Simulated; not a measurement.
# Kohn anomalies in YRh (Pm-3m), part 2 of 2

Wanted: frequencies of YRh (Pm-3m) solved wavevector by wavevector at several smearings.

DFT PBEsol, scalar-relativistic, plane waves, PAW.

So far. Step 2 (Relaxing cell and atoms): The largest force is now zero by symmetry and the largest stress component 0.0064 GPa, small enough for phonons. Step 4 (Phonons along a line: Fermi–Dirac smearing of 0.25 eV): Against step 3 (now smearing width 0.25 eV), the free energy moves by -42.0 meV an atom. The relaxed cell has a = 3.385 Å (conventional setting).

## 5. Phonons along a line: Fermi–Dirac smearing of 0.04 eV (continued)

Each wavevector solved by linear response. The frequency by |q| along the line:

```csv
|q| along the line (Å⁻¹),mode 1 = mode 2 (cm⁻¹),mode 3 (cm⁻¹),mode 4 (cm⁻¹),mode 5 (cm⁻¹),mode 6 (cm⁻¹)
0.000,0,0,145,145,145
0.116,13.6,26.9,145,145,148
0.348,40.1,76.4,139,139,169
0.580,64.3,109,127,127,195
0.812,85.5,114,114,124,209
```

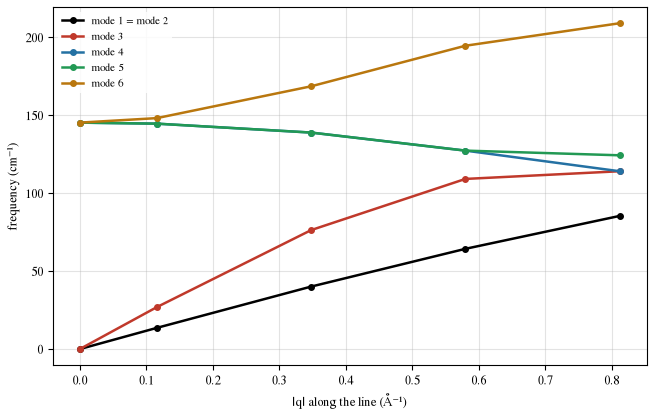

Frequency against |q| along the line.

Against step 3 (now smearing width 0.04 eV), the free energy moves by +7.1 meV an atom.

## 6. Wavevectors along a line: Methfessel–Paxton smearing of 0.2 eV

Each wavevector is solved by itself, so no interpolation smooths a dip of the branch.

File input.yaml:

```yaml
crystal:
  lattice:
    - [3.3846255418, 0.0, 0.0]
    - [0.0, 3.3846255418, 0.0]
    - [0.0, 0.0, 3.3846255418]
  atoms:
    - { symbol: "Y", position: [0.5, 0.5, 0.5] }
    - { symbol: Rh, position: [0.0, 0.0, 0.0] }
kpoints:
  mp_grid: { grid: [16, 16, 16] }
hamiltonian:
  xc: pbesol
scf:
  occupations: { method: methfessel_paxton, width: 0.2 }
output:
  eigenvalues: true
phonons:
  method: dfpt
  qpoints:
    - [0, 0, 0]
    - [0.0, 0.0625, 0.0]
    - [0.0, 0.1875, 0.0]
    - [0.0, 0.3125, 0.0]
    - [0.0, 0.4375, 0.0]
```

On the command line:

```
$ dft run input.yaml --threads 4 --pin off --max-ram 8192MiB --backend cpu --events-out ev --progress --plain --runs-dir out
```

Numbers of over 12 decimals in the logs are rounded to 6 here.

Log:

```text
[...]
Crystal: 2 atoms, lattice volume = 38.773 Å³
Basis set: ecut = 420 eV, 739 PW (Γ), exchange–correlation on 48×48×48 points (8 copies of the dense FFT grid, shifted against one another)
Bands: 18, of which v1, the nominal top of the filled ones, is band 14 counted from 1 (13 counted from 0)
Symmetry: 48 space group operations
k-points: 165 of 4096
[...]
SCF iter   1: F=—  HF=-10135.434841 eV  |F-HF|=—  |Δ(HF+E_count)|=         —  Δρ=1.16e-2  dr2=7.43e-2  ethr=1.77e-3  ⟨swp⟩=4.0  Hψ=11868  notcnv=0
[...]
SCF iter   8: F=-10135.426487 eV  HF=-10135.426487 eV  |F-HF|=0.00e0  |Δ(HF+E_count)|=  1.82e-12  S|Δr|=    0.00e0  Δρ=5.43e-8  dr2=8.71e-13  ethr=1.00e-12  ⟨swp⟩=5.0  Hψ=11489  notcnv=0
SCF 1 converged in 8 iterations: F = -10135.426487 eV  dr2 = 8.71e-13
[...]
SCF converged after 8 iterations
Stability not checked: this state was not tested for a lower state beside it, because cold or Methfessel-Paxton smearing, or corrected tetrahedra, fill the levels in a way that the test cannot read (fill_not_monotonic; see scf.lower_state_search)
Free energy (F): -10135.426487 eV
[...]
Internal energy: -10135.424547 eV  (E = F + TS)
E sigma→0 (E₀):  -10135.426002 eV
Entropy (-TS):   -0.001940 eV (-0.970 meV/atom)
Fermi energy:    15.859381 eV
[...]
--- Band table (eV; the first three rows and the last of 165) ---
  k-point 0: bands = [... 10 lower, 11.8461, 14.1614, 14.1614, 14.1614, 18.1188, 18.1188, 21.9278, 21.9278]
  k-point 1: bands = [... 10 lower, 11.8987, 14.1538, 14.1538, 14.1735, 18.0540, 18.1424, 21.5420, 21.5420]
  k-point 2: bands = [... 10 lower, 12.0495, 14.1332, 14.1332, 14.2085, 17.8680, 18.1949, 20.8279, 20.8279]
  k-point 164: bands = [... 10 lower, 13.4136, 14.8015, 14.8015, 14.8015, 15.2238, 15.2238, 20.9179, 22.8912]
[...]
ASR residual: 7.246e-5 → 0.000e0 eV/Å²; symmetrization residual: 8.892e-6 eV/Å²
  ASR residual per site (eV/Å²): 5.46e-6 7.25e-5
  Γ frequencies (cm⁻¹): 0.00 0.00 0.00 145.29 145.29 145.29
[...]
--- Phonons (arbitrary-q DFPT): 5 explicit q-points ---
[...]
```

Wall time 7.3 min (4 threads of Arm Neoverse N1, shared host); peak memory 2.3 GiB; 28 min of CPU time.

Each wavevector solved by linear response. Frequency against |q| along the line:

```csv
|q| along the line (Å⁻¹),mode 1 = mode 2 (cm⁻¹),mode 3 (cm⁻¹),mode 4 (cm⁻¹),mode 5 (cm⁻¹),mode 6 (cm⁻¹)
0.000,0,0,145,145,145
0.116,13.6,27.2,145,145,148
0.348,40.1,76.5,139,139,169
0.580,64.2,109,127,127,195
0.812,85.3,114,114,124,210
```

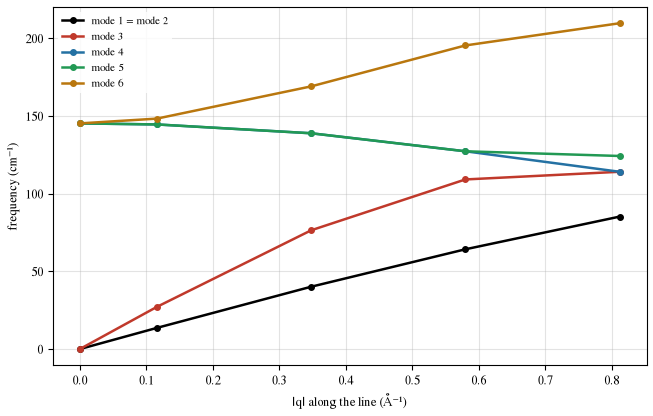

Frequency, plotted against |q| along the line.

Against step 3 (now occupations Methfessel-Paxton and smearing width 0.2 eV), the free energy moves by +8.2 meV an atom.

## 7. The lowest branch at each setting

The lowest frequency by |q| along the line:

```csv
|q| along the line (Å⁻¹),"fermi dirac 0.1 eV, k 16x16x16 (cm⁻¹)","fermi dirac 0.25 eV, k 16x16x16 (cm⁻¹)","fermi dirac 0.04 eV, k 16x16x16 (cm⁻¹)","methfessel paxton 0.2 eV, k 16x16x16 (cm⁻¹)"
0.000,0,0,0,0
0.116,13.6,13.5,13.6,13.6
0.348,40.1,39.8,40.1,40.1
0.580,64.4,64.4,64.3,64.2
0.812,85.5,85.8,85.5,85.3
```

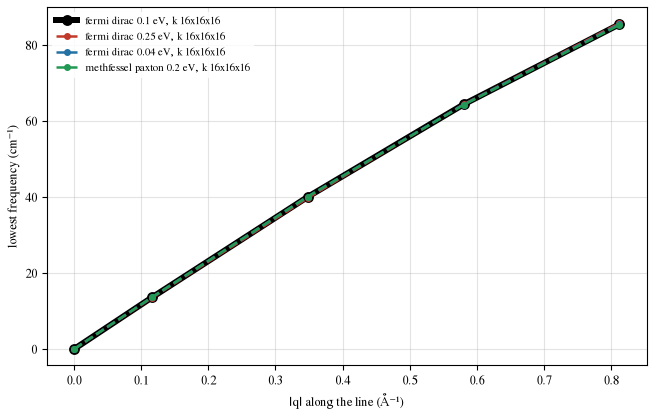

Lowest frequency against |q| along the line.

## 8. Summary of results

```json
{
 "phonon run of the rows without a label of their own": "PBEsol, k 16×16×16",
 "lowest branch at the last solved point, Fermi–Dirac 0.1 eV": "85.5 cm⁻¹ at |q| = 0.812 Å⁻¹",
 "lowest branch at the last solved point, Fermi–Dirac 0.25 eV": "85.8 cm⁻¹ at |q| = 0.812 Å⁻¹",
 "lowest branch at the last solved point, Fermi–Dirac 0.04 eV": "85.5 cm⁻¹ at |q| = 0.812 Å⁻¹",
 "lowest branch at the last solved point, Methfessel–Paxton 0.2 eV": "85.3 cm⁻¹ at |q| = 0.812 Å⁻¹"
}
```

**Reading.** No branch softens by more than 4 % of the top frequency as the smearing narrows, so no anomaly that hangs on the smearing shows at these points. The line holds 5 wavevectors, so a narrow dip between them would be missed. Between Fermi–Dirac 0.25 eV and Fermi–Dirac 0.04 eV the largest change, with modes counted by rank of frequency, is in mode 6 at |q| = 0.812 Å⁻¹, from 215 to 209 cm⁻¹. Where branches cross, a count by rank can hide a softening. At the narrowest width the k mesh may not resolve the Fermi surface, so part of the change can be mesh noise.

[Logs are printed without paths, hosts, clocks, repeated set-up lines and the standing remarks that a program may print on its own settings, such as how far it seeks lower states.]

[Hosts, paths, dates, database ids (printed as entryN), source tags and the programs' standing remarks are cut or masked in the printed files.]
